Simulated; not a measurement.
**Charge state −1 of F_O in ZrO2 (P2_1/c)**

One charge state (−1) of a substitutional impurity in ZrO2 (P2_1/c), run in a cell of 96 host atoms with 1 O taken out and 1 F put in.

Method: plane-wave PAW DFT, r2SCAN; relaxation and single points of a defect supercell at fixed charge in a uniform background.

## Step 1: Set-up

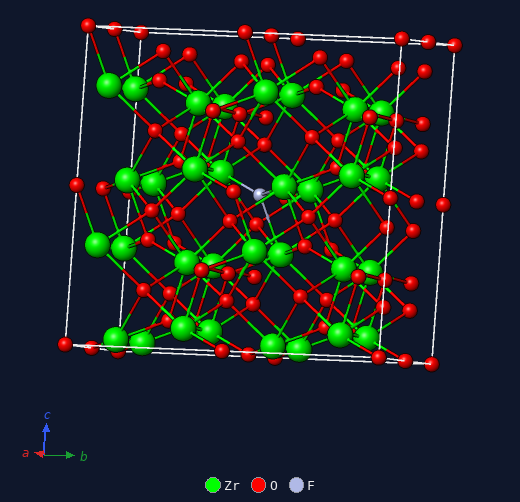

The cell as given, slightly off an axis (zirconium green, oxygen red, fluorine light blue). Bonds to atoms that aren't drawn are left out. Some periodic images of atoms are drawn too.

The cell holds 96 atoms: 32 Zr, 63 O and 1 F. Its edges and angles: a = 10.304 Å, b = 10.454 Å, c = 10.658 Å, α = 90.0°, β = 99.4°, γ = 90.0°. It derives from ZrO2 (space group P2_1/c). Nearest the centre at fractional (0.465, 0.417, 0.578): F24 at 0.00 Å, Zr14 at 2.05 Å, Zr88 at 2.07 Å, Zr1 at 2.16 Å, O10 at 2.55 Å, O77 at 2.58 Å, O23 at 2.80 Å, O11 at 2.80 Å. The cell carries charge −1.

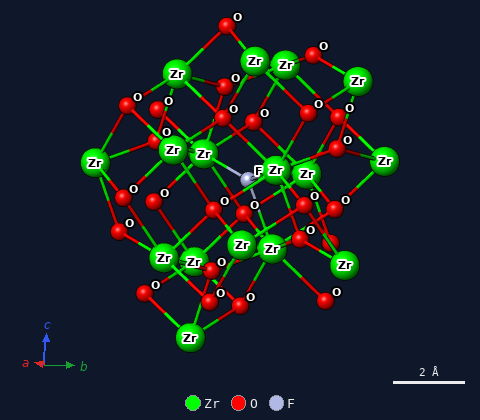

The atoms within 5 Å of the centre.

Known beforehand: the electronic dielectric constant, principal values (4.99, 5.46, 5.48), and the static one, principal values (17.55, 22.75, 24.92), computed on the host (DFPT, PBEsol, on the r2SCAN cell), and a cell off the functional's own equilibrium shifts the ionic part.

The cell's shortest repeat is 10.3 Å.

The run is spin-polarised, with the moment locked to 2 μB.

## Step 2: Geometry, r2SCAN

Each atom starts 0.05 Å or so off its site in a random direction. Forces are taken at one point at (¼, ¼, ¼). The cell holds 1 electron more than the neutral one, with a uniform background that keeps it neutral on the whole. The moment is locked at 2 μB to get this spin state; other moments, where tried, are runs of their own.

File qm1_M2.relax/input.yaml:

```yaml
crystal:
  lattice:
    - [10.30448712, 0.0, 0.00352834]
    - [0.0, 10.45403705, 0.0]
    - [-1.74354127, 0.0, 10.51483505]
  atoms:
    - { symbol: Zr, position: [0.36192815, 0.47894413, 0.39512011] }
    - { symbol: Zr, position: [0.36192815, 0.27105587, 0.14512011] }
    - { symbol: Zr, position: [0.13807185, 0.22894413, 0.35487989] }
[... 4 atom lines left out ...]
    - { symbol: O, position: [0.22480158, 0.37868602, 0.23895345] }
    - { symbol: O, position: [0.27519842, 0.12131398, 0.26104655] }
    - { symbol: O, position: [0.22480158, 0.37131398, 0.48895345] }
    - { symbol: O, position: [0.4653976, 0.33315554, 0.32798761] }
[... 1 atom line left out ...]
    - { symbol: Zr, position: [0.36192815, 0.47894413, 0.89512011] }
    - { symbol: Zr, position: [0.36192815, 0.27105587, 0.64512011] }
[... 4 atom lines left out ...]
    - { symbol: O, position: [0.27519842, 0.12868602, 0.51104655] }
    - { symbol: O, position: [0.22480158, 0.37868602, 0.73895345] }
    - { symbol: O, position: [0.27519842, 0.12131398, 0.76104655] }
[... 1 atom line left out ...]
    - { symbol: O, position: [0.4653976, 0.33315554, 0.82798761] }
    - { symbol: F, position: [0.4653976, 0.41684446, 0.57798761] }
    - { symbol: Zr, position: [0.36192815, 0.97894413, 0.39512011] }
[... 1 atom line left out ...]
    - { symbol: Zr, position: [0.13807185, 0.72894413, 0.35487989] }
[... 1 atom line left out ...]
    - { symbol: O, position: [0.0346024, 0.58315554, 0.42201239] }
[... 3 atom lines left out ...]
    - { symbol: O, position: [0.27519842, 0.62131398, 0.26104655] }
[... 4 atom lines left out ...]
    - { symbol: Zr, position: [0.36192815, 0.77105587, 0.64512011] }
[... 1 atom line left out ...]
    - { symbol: Zr, position: [0.13807185, 0.52105587, 0.60487989] }
[... 2 atom lines left out ...]
    - { symbol: O, position: [0.27519842, 0.62868602, 0.51104655] }
[... 1 atom line left out ...]
    - { symbol: O, position: [0.27519842, 0.62131398, 0.76104655] }
[... 3 atom lines left out ...]
    - { symbol: Zr, position: [0.86192815, 0.47894413, 0.39512011] }
[... 1 atom line left out ...]
    - { symbol: Zr, position: [0.63807185, 0.22894413, 0.35487989] }
[... 1 atom line left out ...]
    - { symbol: O, position: [0.5346024, 0.08315554, 0.42201239] }
[... 2 atom lines left out ...]
    - { symbol: O, position: [0.72480158, 0.37868602, 0.23895345] }
[... 1 atom line left out ...]
    - { symbol: O, position: [0.72480158, 0.37131398, 0.48895345] }
[... 2 atom lines left out ...]
    - { symbol: Zr, position: [0.86192815, 0.47894413, 0.89512011] }
    - { symbol: Zr, position: [0.86192815, 0.27105587, 0.64512011] }
    - { symbol: Zr, position: [0.63807185, 0.22894413, 0.85487989] }
    - { symbol: Zr, position: [0.63807185, 0.02105587, 0.60487989] }
    - { symbol: O, position: [0.5346024, 0.08315554, 0.92201239] }
    - { symbol: O, position: [0.5346024, 0.16684446, 0.67201239] }
    - { symbol: O, position: [0.77519842, 0.12868602, 0.51104655] }
    - { symbol: O, position: [0.72480158, 0.37868602, 0.73895345] }
    - { symbol: O, position: [0.77519842, 0.12131398, 0.76104655] }
    - { symbol: O, position: [0.72480158, 0.37131398, 0.98895345] }
[... 4 atom lines left out ...]
    - { symbol: Zr, position: [0.63807185, 0.72894413, 0.35487989] }
[... 1 atom line left out ...]
    - { symbol: O, position: [0.5346024, 0.58315554, 0.42201239] }
[... 9 atom lines left out ...]
    - { symbol: Zr, position: [0.63807185, 0.72894413, 0.85487989] }
    - { symbol: Zr, position: [0.63807185, 0.52105587, 0.60487989] }
    - { symbol: O, position: [0.5346024, 0.58315554, 0.92201239] }
    - { symbol: O, position: [0.5346024, 0.66684446, 0.67201239] }
    - { symbol: O, position: [0.77519842, 0.62868602, 0.51104655] }
[... 1 atom line left out ...]
    - { symbol: O, position: [0.77519842, 0.62131398, 0.76104655] }
[... 2 atom lines left out ...]
    - { symbol: O, position: [0.9653976, 0.91684446, 0.57798761] }
  host:
    repeats: [2, 2, 2]
    atoms:
      - { symbol: Zr, position: [0.7238563, 0.95788826, 0.79024022] }
      - { symbol: Zr, position: [0.7238563, 0.54211174, 0.29024022] }
      # ... 10 more atoms of the perfect host
total_charge: -1
basis:
  ecutwfc: 500
  xc_grid: 2
hamiltonian:
  xc: r2scan
  pseudopotentials: { kind: paw, paw: { folder: soft_1 } }
kpoints:
  mp_grid: { grid: [1, 1, 1], shift: [0.25, 0.25, 0.25] }
magnetization:
  spin_polarized: true
  initial_magnetization: 2
  spin_locking: { lock_magnetization: hard }
scf:
  occupations: { method: fixed }
  max_iter: 80
output:
  forces: true
  charged_corrections:
    epsilon: [[5.41, 0.0, 0.17], [0.0, 5.46, 0.0], [0.17, 0.0, 5.06]]
    static_epsilon: [[24.57, 0.0, 1.56], [0.0, 22.75, 0.0], [1.56, 0.0, 17.9]]
    defect_position: [0.465398, 0.416844, 0.577988]
relax:
  f_tol: 0.02
  max_steps: 80
  random_displacement: { amplitude: 0.05, seed: 4624 }
checkpoint:
  write: "../qm1_M2.relax.run"
  compress: false
  write_wavefunctions: true
  write_every: 100000
```

On the command line:

```
dft run input.yaml --threads 4 --pin off --max-ram 15073MiB --backend cpu --events-out ev --progress --plain --runs-dir out
```

Numbers of over 12 decimals in the logs are rounded to 6 here.

The log of the run:

```text
[... repeated set-up lines and file paths are left out, and long positions are rounded to six places ...]
Warning: This run holds its total moment fixed (magnetization.spin_locking.lock_magnetization: hard) and mixes its density by anderson or broyden (scf.mixing.algorithm, typed or taken by auto). [...]
Engine: dft, aarch64-unknown-linux-gnu
Pseudopotentials: kind: paw
Pseudopotential: Zr, paw, valence charge 12, recommended cutoff 500 eV (meta_gga), soft_1/Zr.paw
Pseudopotential: O, paw, valence charge 6, recommended cutoff 500 eV (meta_gga), soft_1/O.paw
Pseudopotential: F, paw, valence charge 7, recommended cutoff 500 eV (meta_gga), soft_1/F.paw
Functional definition: r2SCAN
  parameter k0 = 0.174
  parameter k1 = 0.065
  parameter a1 = 4.9479
  exchange = r2scan_x(k0 = k0, k1 = k1, a1 = a1)
  correlation = r2scan_c
Crystal: 96 atoms, lattice volume = 1132.759 Å³
Basis set: ecut = 500 eV, 28759 PW (Γ), exchange–correlation on 160×160×160 points (8 copies of the dense FFT grid, shifted against one another)
Bands: 482, of which v1, the nominal top of the filled ones, is band 385 counted from 1 (384 counted from 0)
Symmetry: 1 space group operations
k-points: 1
Non-local potential: Zr, projectors of the file, l = 0: 3, l = 1: 2, l = 2: 2, l = 3: 1
Non-local potential: O, projectors of the file, l = 0: 2, l = 1: 2, l = 2: 1
Non-local potential: F, projectors of the file, l = 0: 2, l = 1: 2, l = 2: 1
PAW form: soft (Blöchl's): semilocal exchange-correlation on the pseudo side does not see the compensation charge
PAW frozen core: Zr, regenerated for the run's functional (the file was generated under x = pbe(κ = 0.804, μ = 0.219515), c = pbe(β = 0.066725))
PAW frozen core: O, regenerated for the run's functional (the file was generated under x = pbe(κ = 0.804, μ = 0.219515), c = pbe(β = 0.066725))
PAW frozen core: F, regenerated for the run's functional (the file was generated under x = pbe(κ = 0.804, μ = 0.219515), c = pbe(β = 0.066725))
PAW one-centre angular grid: Zr, 590 points (default); XC on 160 Gauss nodes
PAW one-centre angular grid: O, 302 points (default); XC on 160 Gauss nodes
PAW one-centre angular grid: F, 302 points (default); XC on 160 Gauss nodes
Initial density: superposition of atomic densities (chi_scale 0.1, normalization cell, long waves kept (reshape's long-wave potential 0.21 eV rms))
Starting moments: Σ|m| = 2 μB on 96 of 96 sites
Initial wavefunctions: pseudopotential atomic-orbital guess
Functional: x = r2scan, c = r2scan; τ floored in thin density (d = 2e-4 eV/Å³)
SCF iter   1: F=—  HF=-171050.039811 eV  |F-HF|=—  |Δ(HF+E_count)|=         —  Δρ=3.81e-2 (↑3.69e-2 ↓3.81e-2)  dr2=7.95e1  dr2_τ=2.23e0  dr2_m=4.13e-2  M=2.000 μB ∫|m|=2.019 μB  β_m=1.20  ethr=3.10e-3  ⟨swp⟩=4.0  Hψ=2886  notcnv=0  defer=176
preconditioner: auto → Resta (q_TF=auto, 2.558 Å⁻¹)  ε∞=5.1  [insulator: Δε(μ)=0.155 eV  Ē_g=12.346 eV  n_scr=316 (ndim 8)  ℏωp=25.0 eV  f_vac=0.000  ε∞_Penn≈5.1]
spin=Collinear: Resta preconditioning applied to the charge; magnetization (m = ρ↑ − ρ↓) channel mixes plain (no charge-response kernel on spin).
SCF iter   2: F=—  HF=-171045.121770 eV  |F-HF|=—  |Δ(HF+E_count)|=    4.92e0  Δρ=2.18e-2 (↑2.18e-2 ↓2.18e-2)  dr2=2.64e1  dr2_τ=3.03e-1  dr2_m=2.21e-3  M=2.000 μB ∫|m|=2.094 μB  β_m=1.20  ethr=3.10e-3  ⟨swp⟩=2.0  Hψ=1652  notcnv=0  defer=181  κ⁻¹=1.0e0(r=1)
SCF iter   3: F=—  HF=-171046.160799 eV  |F-HF|=—  |Δ(HF+E_count)|=    1.04e0  Δρ=1.45e-2 (↑1.45e-2 ↓1.42e-2)  dr2=8.96e0  dr2_τ=1.25e-1  dr2_m=3.27e-2  M=2.000 μB ∫|m|=2.158 μB  β_m=1.20  ethr=3.10e-3  ⟨swp⟩=3.0  Hψ=1437  notcnv=0  defer=184  κ⁻¹=1.3e-1(r=2)
SCF iter   4: F=—  HF=-171046.890583 eV  |F-HF|=—  |Δ(HF+E_count)|=   7.30e-1  Δρ=9.90e-3 (↑9.90e-3 ↓8.46e-3)  dr2=4.30e0  dr2_τ=4.67e-2  dr2_m=4.96e-2  M=2.000 μB ∫|m|=2.167 μB  β_m=1.20  ethr=1.16e-3  ⟨swp⟩=3.5  Hψ=2092  notcnv=0  defer=187  κ⁻¹=2.4e-2(r=3)
SCF iter   5: F=—  HF=-171046.683143 eV  |F-HF|=—  |Δ(HF+E_count)|=   2.07e-1  Δρ=6.60e-3 (↑6.38e-3 ↓6.60e-3)  dr2=1.98e0  dr2_τ=2.38e-2  dr2_m=1.73e-2  M=2.000 μB ∫|m|=2.119 μB  β_m=1.20  ethr=5.59e-4  ⟨swp⟩=3.0  Hψ=1647  notcnv=0  defer=190  κ⁻¹=2.4e-2(r=4)
SCF iter   6: F=—  HF=-171046.800117 eV  |F-HF|=—  |Δ(HF+E_count)|=   1.17e-1  Δρ=6.76e-3 (↑6.76e-3 ↓2.75e-3)  dr2=2.14e0  dr2_τ=2.68e-2  dr2_m=1.20e-1  M=2.000 μB ∫|m|=2.153 μB  β_m=1.20  ethr=2.57e-4  ⟨swp⟩=3.5  Hψ=1697  notcnv=0  defer=188  κ⁻¹=4.1e-3(r=5)
SCF iter   7: F=—  HF=-171046.795139 eV  |F-HF|=—  |Δ(HF+E_count)|=   4.98e-3  Δρ=5.26e-3 (↑5.26e-3 ↓2.39e-3)  dr2=1.54e0  dr2_τ=1.49e-2  dr2_m=5.41e-2  M=2.000 μB ∫|m|=2.136 μB  β_m=1.20  ethr=2.57e-4  ⟨swp⟩=2.0  Hψ=1365  notcnv=0  defer=190  κ⁻¹=5.9e-4(r=6)
SCF iter   8: F=—  HF=-171046.789967 eV  |F-HF|=—  |Δ(HF+E_count)|=   5.17e-3  Δρ=6.33e-3 (↑6.33e-3 ↓1.59e-3)  dr2=1.52e0  dr2_τ=2.75e-2  dr2_m=1.16e-1  M=2.000 μB ∫|m|=2.170 μB  β_m=1.20  ethr=1.99e-4  ⟨swp⟩=5.0  Hψ=2094  notcnv=0  defer=190  κ⁻¹=3.9e-4(r=7)
SCF iter   9: F=—  HF=-171046.745077 eV  |F-HF|=—  |Δ(HF+E_count)|=   4.49e-2  Δρ=2.22e-3 (↑2.22e-3 ↓1.11e-3)  dr2=2.19e-1  dr2_τ=2.94e-3  dr2_m=9.07e-3  M=2.000 μB ∫|m|=2.147 μB  β_m=1.20  ethr=1.98e-4  ⟨swp⟩=3.5  Hψ=1540  notcnv=0  defer=189  κ⁻¹=3.8e-4(r=8)
[...]
relax step   6: F+E_penalty+E_count = -171049.75939911 eV  Δ(F+E_penalty+E_count) = -8.542e-4 eV  max|allowed force component| = 2.984e-2 eV/Å  Δτ_max = 0.0089 Å  (10 SCF iters, accepted)
[...]
relax step   7: F+E_penalty+E_count = -171049.75967031 eV  Δ(F+E_penalty+E_count) = -2.712e-4 eV  max|allowed force component| = 9.109e-3 eV/Å  Δτ_max = 0.0071 Å  (9 SCF iters, accepted)
NSCF: frozen V_eff on 1 k-points
the band table was solved once a step of the walk had ended and its energy, with any forces and stress, was formed, with the checks that follow a solve (4017 applications of the Hamiltonian). They found nothing against the state; [...]
iter 1 solved again at ethr=6.84e-12 eV; its pass at ethr=3.10e-3 eV (dr2=5.27e-8 eV) is discarded
SCF iter   1: F=—  HF=-171049.759670 eV  |F-HF|=—  |Δ(HF+E_count)|=         —  Δρ=1.18e-6 (↑1.18e-6 ↓1.18e-6)  dr2=5.28e-8  dr2_τ=9.23e-10  dr2_m=2.33e-10  M=2.000 μB ∫|m|=2.201 μB  β_m=1.20  ethr=6.84e-12  ⟨swp⟩=1.0  Hψ=2678  notcnv=0
SCF iter   2: F=-171049.759670 eV  HF=-171049.759670 eV  |F-HF|=1.14e-8  |Δ(HF+E_count)|=   1.01e-8  Δρ=9.00e-7 (↑8.96e-7 ↓9.00e-7)  dr2=3.06e-8  dr2_τ=5.02e-10  dr2_m=2.15e-11  M=2.000 μB ∫|m|=2.201 μB  ethr=6.84e-12  ⟨swp⟩=2.0  Hψ=1742  notcnv=0
SCF 8 converged in 2 iterations: F = -171049.759670 eV  dr2 = 3.06e-8
NSCF: frozen V_eff on 1 k-points
the band table was solved once a step of the walk had ended and its energy, with any forces and stress, was formed, with the checks that follow a solve (2700 applications of the Hamiltonian). They found nothing against the state; [...]
SCF converged after 2 iterations
Stability not checked: this state was not tested for a lower state beside it, because the mixer in use, unlike msr1, does not test its closes by its own steps (another_mixer; see scf.mixing.algorithm and scf.lower_state_search)
Magnetization: 2.0000 μB (386.0000 up, 384.0000 down)
Absolute magnetization: 2.2118 μB (∫|ρ↑−ρ↓|, with the PAW one-centre terms)
Spin contamination: 0.0015 ħ² per cell (⟨S²⟩ above its minimum at these occupations)
Per-site moments (μB) at R_I (Å): [(0.026387, 0.848137), (0.020100, 0.848950), (0.023452, 0.848452), [... 93 left out ...]
Free energy (F): -171049.759670 eV
Harris-Foulkes:  -171049.759670 eV  (|F-HF|=1.14e-8)
Internal energy: -171049.759670 eV  (E = F + TS)
E sigma→0 (E₀):  -171049.759670 eV
Fermi energy:    14.310567 (↑ 14.310567, ↓ 9.906587) eV
--- Per-component energies (eV) ---
  E_band       = -3643.235118
  E_kinetic    = 21094.395734
  E_local      = -40113.394689  (includes V_loc(G=0)·N_el)
  E_nonlocal   = 5641.210683
  E_hartree    = 14007.705435
  E_xc         = -9401.437550
  E_vxc        = -13137.297337  (∫ρ·V_xc dr)
  E_paw        = -105966.747483  (= ΣΔE_a)
  E_vpaw       = -5946.873550  (= ΣTr[D̂ρ^β])
  E_aug_tail   = 0.016993  (compensation charges beyond the density's cutoff)
  E_vtau       = 803.295768  (kinetic-family band-sum trace: ∫τ·v_τ [+ j·A + Jᵃ·Aᵃ] dr)
  E_ewald      = -56304.193371
  E_core_change = -7.315421  (= ΣΔE_core)
  E_smearing   = -0.000000  (= −TS)
  E_closure    = -0.000000  (closes the sum)
  E_deformation_potential = -20.122878  (in the stress; not in F)
  Σ components = -171049.759670   (vs F -171049.759670, Δ=0.00e0)
--- Forces (eV/Å), atoms counted from 1 ---
  atom   1  Zr    -0.00438121     0.00243201     0.00356573
  atom   2  Zr    -0.00077464    -0.00465363     0.00462348
  [... 7 atoms left out ...]
  atom  10  O      0.00694052     0.00440585    -0.00372770
  atom  11  O      0.00063866     0.00127249     0.00168885
  [... 2 atoms left out ...]
  atom  14  Zr    -0.00769600    -0.00671890     0.00173773
  [... 8 atoms left out ...]
  atom  23  O     -0.00852995     0.00034779     0.00435165
  atom  24  F      0.00476772     0.00883856    -0.00578642
  [... 41 atoms left out ...]
  atom  66  O     -0.00846777     0.00260678     0.00253346
  [... 10 atoms left out ...]
  atom  77  O     -0.00390899     0.00182239    -0.00520009
  [... 10 atoms left out ...]
  atom  88  Zr    -0.00165277    -0.00015992     0.00910277
  [... 1 atom left out ...]
  atom  90  O     -0.00636015    -0.00180705    -0.00383886
  [... 6 atoms left out ...]
  max |Σ_I F_I| component: 1.38e-3 eV/Å
--- Charged-cell corrections in eV (Makov–Payne, q = -1.000 e, ε = [[24.570, 0.000, 1.560], [0.000, 22.750, 0.000], [1.560, 0.000, 17.900]]) ---
  F (periodic)     = -171049.759670  (uncorrected; the corrections below are reported, never added to it)
  E_corr1          = +0.090423  (monopole, q²α_M/2ε̄L, of the cell on which ε is isotropic)
  F Makov-Payne    = -171049.669247  (F + E_corr1; no measured alignment; for a localised charge, not one spread in a band: unchecked)
  no potential alignment in this run, which stands beside a crystal: run the host's input off dft write-host-input, and read the two finished runs by dft place-levels (neither reads a slab, a wire or a sheet, whose cell leaves a vacuum)
--- Band table (eV) ---
  k-point 0 ↑: bands = ["-39.1380", "-39.0794", "-39.0373", "-38.9549", [... 474 left out ...] "17.4996", "17.5414", "17.5718", "17.6041"]
  k-point 0 ↓: bands = ["-39.0750", "-39.0369", "-38.9663", "-38.9184", [... 474 left out ...] "17.5328", "17.5758", "17.6060", "17.6343"]
--- Relaxed structure (7 steps of the walk, 7 accepted, 0 SCFs on fresh bases) ---
  F+E_penalty+E_count = -171049.75967031 eV   max|allowed force component| = 9.109e-3 eV/Å
  atoms:
    - { symbol: Zr, position: [0.357821, 0.483595, 0.388438] }
    - { symbol: Zr, position: [0.360780, 0.270806, 0.145448] }
    [... 7 atoms left out ...]
    - { symbol: O, position: [0.234643, 0.370837, 0.491610] }
    - { symbol: O, position: [0.463700, 0.333289, 0.332479] }
    [... 2 atoms left out ...]
    - { symbol: Zr, position: [0.354608, 0.262405, 0.650254] }
    [... 8 atoms left out ...]
    - { symbol: O, position: [0.464017, 0.334406, 0.825230] }
    - { symbol: F, position: [0.469400, 0.417376, 0.582942] }
    [... 41 atoms left out ...]
    - { symbol: O, position: [0.533615, 0.170948, 0.668550] }
    [... 10 atoms left out ...]
    - { symbol: O, position: [0.535667, 0.580860, 0.425777] }
    [... 10 atoms left out ...]
    - { symbol: Zr, position: [0.650497, 0.527839, 0.606154] }
    [... 1 atom left out ...]
    - { symbol: O, position: [0.535188, 0.664364, 0.672710] }
    [... 6 atoms left out ...]
```

Run time: 17 min. Hardware: 4 threads of Arm Neoverse V2, shared host; peak memory 7.7 GiB.

Step by step:

| step | energy less that of the first step (eV) | largest force component (eV/Å) |
| --- | --- | --- |
| 1 | 0.0000 | 4.1634 |
| 2 | -1.9637 | 1.2147 |
| 3 | -2.9777 | 0.1723 |
| 4 | -2.9948 | 0.1528 |
| 5 | -3.0096 | 0.0341 |
| 6 | -3.0104 | 0.0298 |
| 7 | -3.0107 | 0.0091 |

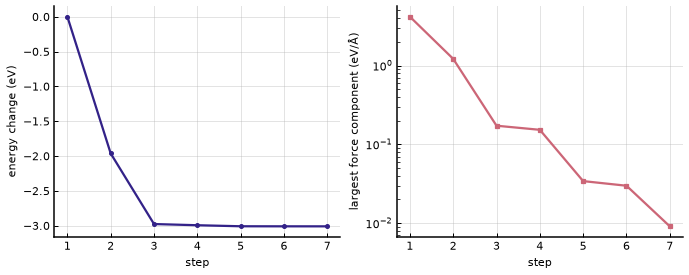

Energy and largest force along the relaxation.

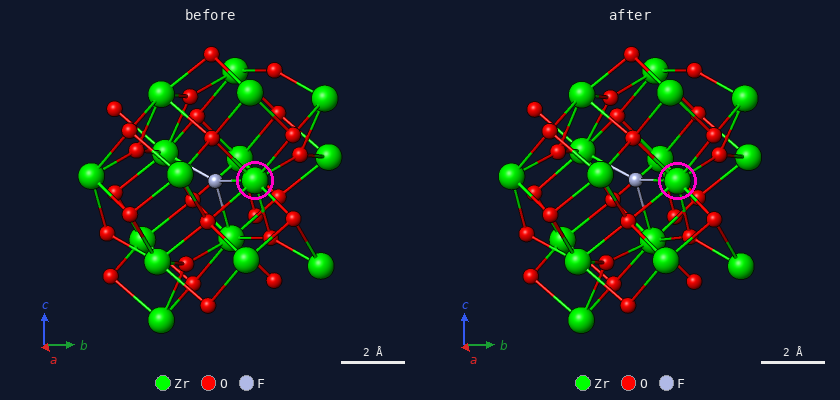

Before and after: the atoms that start within 5 Å of the centre. Zr88, which moves most, is ringed if it is among them.

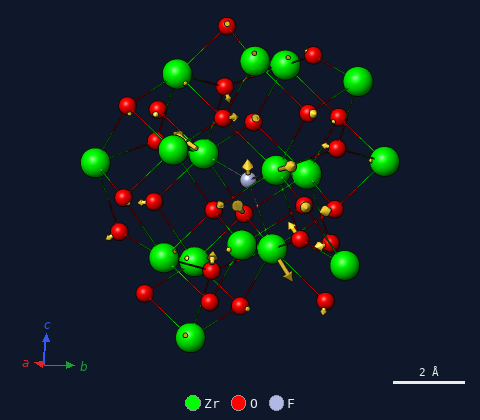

Displacements in the relaxation from the typed sites near the centre, exaggerated, the mean shift taken out; the longest in the cell stands for 0.15 Å.

The atoms that moved most (Å, from the sites as typed, ahead of the random displacement, the mean shift of all atoms taken out):

| atom | dx | dy | dz | length |
| --- | --- | --- | --- | --- |
| Zr88 | 0.128 | 0.067 | 0.012 | 0.145 |
| Zr14 | -0.082 | -0.094 | 0.052 | 0.135 |
| O10 | 0.099 | -0.009 | 0.026 | 0.103 |
| Zr1 | -0.028 | 0.045 | -0.072 | 0.089 |
| F24 | 0.035 | 0.002 | 0.051 | 0.062 |
| O43 | 0.047 | -0.028 | -0.009 | 0.055 |
| O66 | -0.002 | 0.039 | -0.038 | 0.055 |
| O91 | 0.049 | 0.014 | -0.008 | 0.052 |

The largest force component ends at 0.0091 eV/Å, within the tolerance of 0.02 eV/Å. The energy fell by 3.01 eV, counted from the randomly displaced start.

Neighbours of F24 at the end:

| atom | distance (Å) |
| --- | --- |
| Zr88 | 2.174 |
| Zr14 | 2.194 |
| Zr1 | 2.307 |
| O10 | 2.503 |
| O77 | 2.563 |
| O23 | 2.733 |
| O66 | 2.777 |
| O90 | 2.798 |
| O11 | 2.802 |

(Part 1 of 2 ends here.)

[Logs are printed without paths, hosts, clocks, repeated set-up lines and the standing remarks that a program may print on its own settings, such as how far it seeks lower states.]

[Hosts, paths, dates, database ids (printed as entryN), source tags and the programs' standing remarks are cut or masked in the printed files.]

[A defect's name tells the site on which it was built; relaxed atoms can leave that site.]

[For some hosts the program warned that the k-mesh of the response run may be too coarse for force constants and the static dielectric constant; such warnings are not shown here.]
